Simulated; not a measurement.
TlF: geometry relaxation

TlF (2 atoms in the cell), computed with DFT revPBE + D4, scalar-relativistic, plane waves, PAW, no spin polarisation.

The structure derives from an entry of the Crystallography Open Database. It belongs to a series of runs on one base structure; here: volume 23.707 Å³/atom. Figures and captions count atoms from 1; the log counts them from 0 in places.

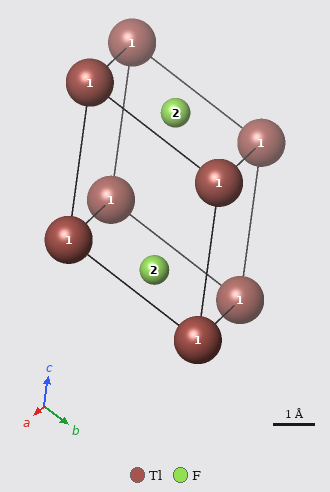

Figure 1. The input geometry (ball-and-stick view of the reduced cell, seen slightly off an axis; atoms are numbered from 1 in the order of the input). An atom can appear more than once, as a periodic image.

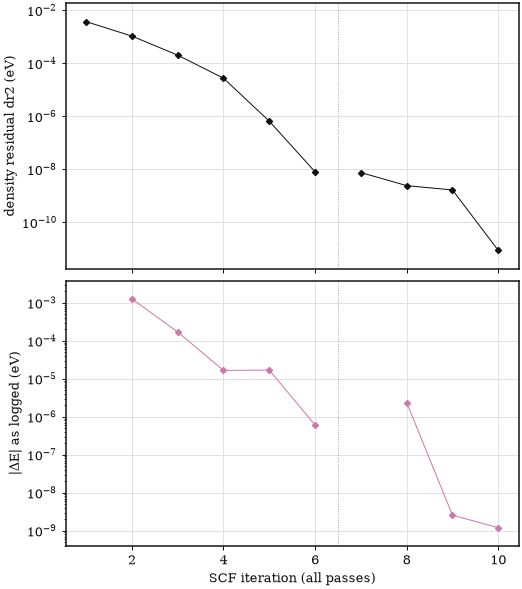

Figure 2. Convergence of the self-consistent field: density residual dr2 and size of the energy change against the SCF iteration. The dotted lines part the SCF passes of the relaxation: geometry steps, rejected trials and re-solves on a re-selected basis. The passes take 6 and 4 iterations.

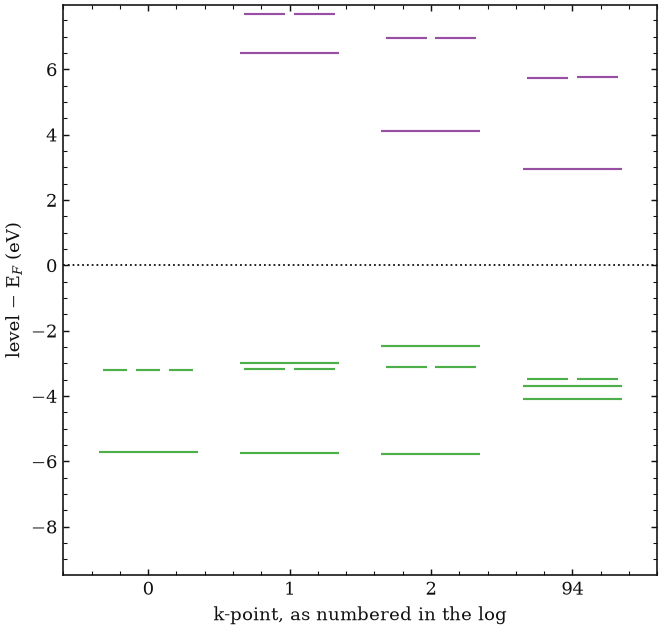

Figure 3. Kohn–Sham levels near the Fermi level (dotted) at the few k-points that the log prints; levels within 0.02 eV of each other stand side by side. Among these points the highest filled and lowest empty levels are 5.42 eV apart; the gap on the full mesh, 2.46 eV, has an edge at a point that isn't printed.

The input that produced these results follows, with the program's output.

Input file
```yaml
crystal:
  lattice:
    - [0.0, 2.8727778006, 2.8728725816]
    - [2.8725412143, 0.0, 2.8728725816]
    - [2.8725412143, 2.8727778006, 0.0]
  atoms:
    - { symbol: Tl, position: [0.0, 0.0, 0.0] }
    - { symbol: F, position: [0.5, 0.5, 0.5] }
basis:
  ecutwfc: 420
  ecutrho_ratio: 4
kpoints:
  mp_grid: { grid: [8, 8, 8] }
hamiltonian:
  xc: revpbe
  dispersion: d4
scf:
  occupations: { method: gaussian, width: 0.05 }
output:
  forces: true
  stress: true
  eigenvalues: true
relax:
  f_tol: 0.01
  max_steps: 40
  cell: { stress_tol: 0.1, fix: [volume] }
```

Run as:
```bash
dft run input.yaml --threads 4 --pin off --max-ram 8192MiB --backend cpu --events-out ev --progress --plain --runs-dir out
```

What the program printed
```
Warning: 8 symmetry operations that the atoms keep within the bar at which the run's group was sought (crystal.symmetry.tolerance 1.0e-5, or twice it) were not taken beside the 8 unitary ones that the detection took (of a slab, those that keep its plane). If the more symmetric cell is meant, write the vectors of crystal.lattice to more decimals, or, with the positions in fractional coordinates, give it by lengths and angles (which lays the cell in the standard orientation, to which the deck's other Cartesian keys then refer), with the lengths that are meant to be equal typed equal, the angles likewise, and each angle that the symmetry fixes typed at its exact value (of a frozen-density pass: in the run whose state it reads). The detection then takes those 8 too, where the atoms keep them as a group. The lattice (crystal.lattice as typed, or as saved on a frozen-density pass laid at its state's geometry) misses each of them by more than the tolerance, the farthest off changing a squared length by the fraction 6.6e-5. The run does not impose them: its cell is that one, or, where this deck is also told that its lattice was moved onto its group, that cell laid onto the operations that were taken. If the cell is strained on purpose, what lies past the tolerance is rightly left out.
Engine: dft, aarch64-unknown-linux-gnu
Pseudopotentials: kind: paw
Pseudopotential: Tl, paw, valence charge 13, recommended cutoff 420 eV (normal), Tl.paw
Pseudopotential: F, paw, valence charge 7, recommended cutoff 420 eV (normal), F.paw
Functional definition: revPBE
  parameter kappa = 1.245
  parameter beta = 0.06672455060314922
  exchange = pbe_x(kappa = kappa, mu = beta*pi^2/3)
  correlation = pbe_c(beta = beta)
Crystal: 2 atoms, lattice volume = 47.415 Å³
Basis set: ecut = 420 eV, 941 PW (Γ), exchange–correlation on 60×60×60 points (8 copies of the dense FFT grid, shifted against one another)
Bands: 14, of which v1, the nominal top of the filled ones, is band 10 counted from 1 (9 counted from 0)
Symmetry: 8 space group operations
Space group: Fmmm (ITA 69), of the structure as read, at distance tolerance 3.6e-5 Å
k-points: 95 of 512
Non-local potential: Tl, projectors of the file, l = 0: 2, l = 1: 2, l = 2: 2, l = 3: 1
Non-local potential: F, projectors of the file, l = 0: 2, l = 1: 2, l = 2: 1
PAW form: soft (Blöchl's): semilocal exchange-correlation on the pseudo side does not see the compensation charge
PAW frozen core: Tl, regenerated for the run's functional, and the local potential with it (the file was generated under x = pbe(κ = 0.804, μ = 0.2195149727645171), c = pbe(β = 0.06672455060314922))
PAW frozen core: F, regenerated for the run's functional, and the local potential with it (the file was generated under x = pbe(κ = 0.804, μ = 0.2195149727645171), c = pbe(β = 0.06672455060314922))
PAW one-centre angular grid: Tl, 590 points (default); XC on 64 Gauss nodes
PAW one-centre angular grid: F, 110 points (default); XC on 64 Gauss nodes
Initial density: superposition of atomic densities (neutral atoms: chi_scale 0, normalization atom), corrected by the library's trained network
Initial wavefunctions: pseudopotential atomic-orbital guess
Functional: x = revpbe(κ = 1.245, μ = 0.2195149727645171), c = pbe(β = 0.06672455060314922)
SCF iter   1: F=—  HF=-12266.373013 eV  |F-HF|=—  |Δ(HF+E_count)|=         —  Δρ=2.67e-3  dr2=3.73e-3  ethr=1.77e-3  ⟨swp⟩=6.0  Hψ=7245  notcnv=0
preconditioner: auto → none  [insulator: Δε(μ)=2.491 eV  Ē_g=15.092 eV  σ=0.050 eV  W_gap=1.00  n_scr=14 (ndim 8)  ℏωp=24.1 eV  f_vac=0.062  D(μ)=0.00/eV (n_scr^D=0)  ε∞_Penn≈3.6]
SCF iter   2: F=—  HF=-12266.371742 eV  |F-HF|=—  |Δ(HF+E_count)|=   1.27e-3  Δρ=2.06e-3  dr2=1.06e-3  ethr=1.86e-5  ⟨swp⟩=2.5  Hψ=3145  notcnv=0
SCF iter   3: F=—  HF=-12266.371571 eV  |F-HF|=—  |Δ(HF+E_count)|=   1.71e-4  Δρ=6.78e-4  dr2=2.03e-4  ethr=5.31e-6  ⟨swp⟩=2.0  Hψ=2280  notcnv=0
SCF iter   4: F=—  HF=-12266.371588 eV  |F-HF|=—  |Δ(HF+E_count)|=   1.66e-5  Δρ=2.66e-4  dr2=2.74e-5  ethr=1.02e-6  ⟨swp⟩=1.4  Hψ=1678  notcnv=0
SCF iter   5: F=—  HF=-12266.371605 eV  |F-HF|=—  |Δ(HF+E_count)|=   1.70e-5  Δρ=3.96e-5  dr2=6.54e-7  ethr=1.37e-7  ⟨swp⟩=2.2  Hψ=1809  notcnv=0
SCF iter   6: F=-12266.371606 eV  HF=-12266.371606 eV  |F-HF|=7.30e-9  |Δ(HF+E_count)|=   6.08e-7  Δρ=4.34e-6  dr2=8.06e-9  ethr=5.00e-10  ⟨swp⟩=5.5  Hψ=6082  notcnv=0
WARN: dispersion: an atom stands within reach of a switch of its C6 between two reference coordination numbers of its element: through that C6 alone, e_disp changes by 0.025 eV or more while the distances to its neighbours run over a stretch of 0.05 Å that contains this geometry (sites counted from 0 in the run's list of atoms or, in a supercell that it derives, in that cell's: here a list of 2) — site 0 (Tl): coordination number 0.888 (about 0.59 to 1.19 with every neighbour 0.05 Å farther or nearer), switch near 1.283 between the references 0.832 (weight 0.98) and 1.735 (weight 0.01), e_disp changing by some 0.09 eV. This is how the published method behaves, and the energy and the forces stay consistent. Where you compare this geometry's total energy with another's, compare their components.e_disp too, and, where the geometries are yours to choose, keep both on one side of the switch, which a site's coordination number tells: a relaxation that ends in reach of it can search the other side under relax.adjacent_minimum: search, except where no move that the cell, the constraints and the symmetry allow carries the atom there
SCF 1 converged in 6 iterations: F = -12266.371606 eV  dr2 = 8.06e-9
  greatest PAW one-centre occupation: 0.969 electrons in one spin orbital (limit 2), on the Tl atom at site 0 (counted from 0), in its partial waves of l = 2
relax step   1: F+E_penalty+E_count = -12266.37160553 eV  Δ(F+E_penalty+E_count) = +0.000e0 eV  max|allowed force component| = 3.944e-31 eV/Å  Δτ_max = 0.0000 Å  P = -0.201 GPa  Ω = 47.415 Å³  fix = [volume]  reactions: volume -0.201 GPa  (6 SCF iters, dr2 threshold 1.00e-7 eV, accepted)
Initial density: handed on by an earlier stage of this run
Initial wavefunctions: pseudopotential atomic-orbital guess (no wavefunctions were taken with the density)
iter 1 solved again at ethr=4.35e-8 eV; its pass at ethr=3.10e-3 eV (dr2=8.70e-6 eV) is discarded
SCF iter   1: F=—  HF=-12266.371603 eV  |F-HF|=—  |Δ(HF+E_count)|=         —  Δρ=4.23e-6  dr2=7.56e-9  ethr=4.35e-8  ⟨swp⟩=3.0  Hψ=11276  notcnv=0
preconditioner: auto → none  [insulator: Δε(μ)=2.462 eV  Ē_g=15.056 eV  σ=0.050 eV  W_gap=1.00  n_scr=14 (ndim 8)  ℏωp=24.1 eV  f_vac=0.066  D(μ)=0.00/eV (n_scr^D=0)  ε∞_Penn≈3.6]
SCF iter   2: F=—  HF=-12266.371606 eV  |F-HF|=—  |Δ(HF+E_count)|=   2.37e-6  Δρ=3.18e-6  dr2=2.43e-9  ethr=3.78e-11  ⟨swp⟩=2.0  Hψ=2280  notcnv=0
SCF iter   3: F=—  HF=-12266.371606 eV  |F-HF|=—  |Δ(HF+E_count)|=   2.56e-9  Δρ=1.91e-6  dr2=1.67e-9  ethr=1.21e-11  ⟨swp⟩=2.0  Hψ=2280  notcnv=0
SCF iter   4: F=-12266.371606 eV  HF=-12266.371606 eV  |F-HF|=4.00e-11  |Δ(HF+E_count)|=   1.20e-9  Δρ=1.43e-7  dr2=8.76e-12  ethr=1.00e-12  ⟨swp⟩=3.1  Hψ=5366  notcnv=0
WARN: dispersion: an atom stands within reach of a switch of its C6 between two reference coordination numbers of its element: through that C6 alone, e_disp changes by 0.025 eV or more while the distances to its neighbours run over a stretch of 0.05 Å that contains this geometry (sites counted from 0 in the run's list of atoms or, in a supercell that it derives, in that cell's: here a list of 2) — site 0 (Tl): coordination number 0.888 (about 0.59 to 1.19 with every neighbour 0.05 Å farther or nearer), switch near 1.283 between the references 0.832 (weight 0.98) and 1.735 (weight 0.01), e_disp changing by some 0.09 eV. This is how the published method behaves, and the energy and the forces stay consistent. Where you compare this geometry's total energy with another's, compare their components.e_disp too, and, where the geometries are yours to choose, keep both on one side of the switch, which a site's coordination number tells: a relaxation that ends in reach of it can search the other side under relax.adjacent_minimum: search, except where no move that the cell, the constraints and the symmetry allow carries the atom there
SCF 2 converged in 4 iterations: F = -12266.371606 eV  dr2 = 8.76e-12
relax step   2: F+E_penalty+E_count = -12266.37160554 eV  Δ(F+E_penalty+E_count) = -3.842e-9 eV  max|allowed force component| = 1.257e-29 eV/Å  Δτ_max = 0.0000 Å  P = -0.201 GPa  Ω = 47.415 Å³  fix = [volume]  reactions: volume -0.201 GPa  stress off target by 2.76e-3 GPa on what of the cell is left free  SCF on the basis re-selected at this cell (its energy is not comparable with the rows above)  (4 SCF iters)
basis re-selected at this cell: Δ(F+E_penalty+E_count) = -3.842e-9 eV, ΔP = +0.000 GPa vs the last step (what re-selecting the basis moved, of the pressure what is left beyond the Pulay correction that the steps carried, after the strain that the cell walked since its last selection, with what the two solves' SCF thresholds leave and, on support functions, any second-order correction that the steps lacked; it is no measure of the basis error at this ecutwfc). This SCF's stress stands 2.76e-3 GPa from its target on what of the cell is left free (relax.cell.stress_tol is 1.00e-1 GPa) and its largest allowed force component is 1.26e-29 eV/Å (relax.f_tol is 1.00e-2 eV/Å): within both
SCF converged after 4 iterations
Free energy (F): -12266.371606 eV
Harris-Foulkes:  -12266.371606 eV  (|F-HF|=4.00e-11)
Internal energy: -12266.371606 eV  (E = F + TS)
E sigma→0 (E₀):  -12266.371606 eV
Fermi energy:    5.680913 eV
--- Per-component energies (eV) ---
  E_band       = -63.569726
  E_kinetic    = 537.608475
  E_local      = -1600.783409  (includes V_loc(G=0)·N_el)
  E_nonlocal   = 390.380927
  E_hartree    = 593.854651
  E_xc         = -312.133544
  E_vxc        = -244.794074  (∫ρ·V_xc dr)
  E_paw        = -10373.311964  (= ΣΔE_a)
  E_vpaw       = -333.693057  (= ΣTr[D̂ρ^β])
  E_aug_tail   = 0.002096  (compensation charges beyond the density's cutoff)
  E_ewald      = -1501.041090
  E_disp       = -1.000968  (pairwise vdW)
  E_core_change = 0.053221  (= ΣΔE_core)
  E_smearing   = -0.000000  (= −TS)
  E_closure    = 0.000000  (closes the sum)
  Σ components = -12266.371606   (vs F -12266.371606, Δ=0.00e0)
--- Forces (eV/Å), atoms counted from 1 ---
  atom   1  Tl     0.00000000     0.00000000    -0.00000000
  atom   2  F      0.00000000     0.00000000    -0.00000000
  max |Σ_I F_I| component: 2.53e-29 eV/Å
--- Stress (GPa, compression-positive) ---
       -0.198656       0.000000       0.000000
        0.000000      -0.202088       0.000000
        0.000000       0.000000      -0.203514
  P = ⅓ Tr σ = -0.2014 GPa (-2.014 kbar)
--- Band table (eV; the first three rows and the last of 95) ---
  k-point 0: bands = ["-16.0849", "-4.9456", "-4.9456", "-4.9456", "-4.8445", "-4.8444", "-0.0389", "2.4745", "2.4747", "2.4748", "13.7807", "13.7811", "13.7821", "17.0757"]
  k-point 1: bands = ["-16.0779", "-4.9465", "-4.9364", "-4.9364", "-4.8507", "-4.8506", "-0.0618", "2.5005", "2.5006", "2.6750", "12.1751", "13.3865", "13.3874", "16.2418"]
  k-point 2: bands = ["-16.0610", "-4.9516", "-4.9300", "-4.9300", "-4.8492", "-4.8492", "-0.0834", "2.5635", "2.5636", "3.2103", "9.7938", "12.6304", "12.6314", "15.8221"]
  k-point 94: bands = ["-16.0391", "-5.0174", "-4.8398", "-4.8017", "-4.8016", "-4.7861", "1.5732", "1.9997", "2.1873", "2.1876", "8.6261", "11.4288", "11.4293", "13.6859"]
--- Relaxed structure (1 steps of the walk, 1 accepted, 1 SCFs on fresh bases) ---
  F+E_penalty+E_count = -12266.37160554 eV   max|allowed force component| = 1.257e-29 eV/Å   (the final SCF, on the basis selected at the relaxed cell)
  cell:  # Å, volume = 47.4149 Å³
    - [0.0, 2.8727778006, 2.8728725816]
    - [2.8725412143, 0.0, 2.8728725816]
    - [2.8725412143, 2.8727778006, 0.0]
  atoms:
    - { symbol: Tl, position: [0.0, 0.0, 0.0] }
    - { symbol: F, position: [0.49999999999999994, 0.5, 0.5] }
```

Trajectory as extended XYZ (Å, eV, eV/Å), 2 frames, from step=1 to step=2
```
2
Lattice="0.0000 2.8728 2.8729 2.8725 0.0000 2.8729 2.8725 2.8728 0.0000" Properties=species:S:1:pos:R:3:forces:R:3 step=1 energy=-12266.37161 pressure_GPa=-0.20
Tl    0.0000    0.0000    0.0000    0.0000   0.0000   0.0000
F     2.8725    2.8728    2.8729    0.0000   0.0000   0.0000
2
Lattice="0.0000 2.8728 2.8729 2.8725 0.0000 2.8729 2.8725 2.8728 0.0000" Properties=species:S:1:pos:R:3:forces:R:3 step=2 energy=-12266.37161 pressure_GPa=-0.20
Tl    0.0000    0.0000    0.0000    0.0000   0.0000   0.0000
F     2.8725    2.8728    2.8729    0.0000   0.0000   0.0000
```

Results in brief

| quantity | value |
| --- | --- |
| outcome | converged |
| space group (tolerance 0.01 Å) | Fm-3m (225) |
| electrons treated | 20 |
| free energy | −12266.3716 eV |
| dispersion energy | −1.0010 eV |
| Fermi energy | 5.681 eV |
| gap on the k-point mesh | 2.46 eV |
| pressure | −0.20 GPa |
| final volume | 47.41 Å³ |
| largest force (length of the vector) at the end | under 0.001 eV/Å |
| final cell | a = 4.063 Å, b = 4.063 Å, c = 4.063 Å, α = 60.00°, β = 60.00°, γ = 60.00° |
| hardware | 4 threads of Arm Neoverse V1, 24 GiB of memory available, shared host |
| wall time | 2.2 s (CPU time 8.1 s) |
| peak memory | 0.31 GiB |

Notes

Notes on the run: near-symmetries of the structure were not used. Spin–orbit coupling is left out, which matters for Tl.
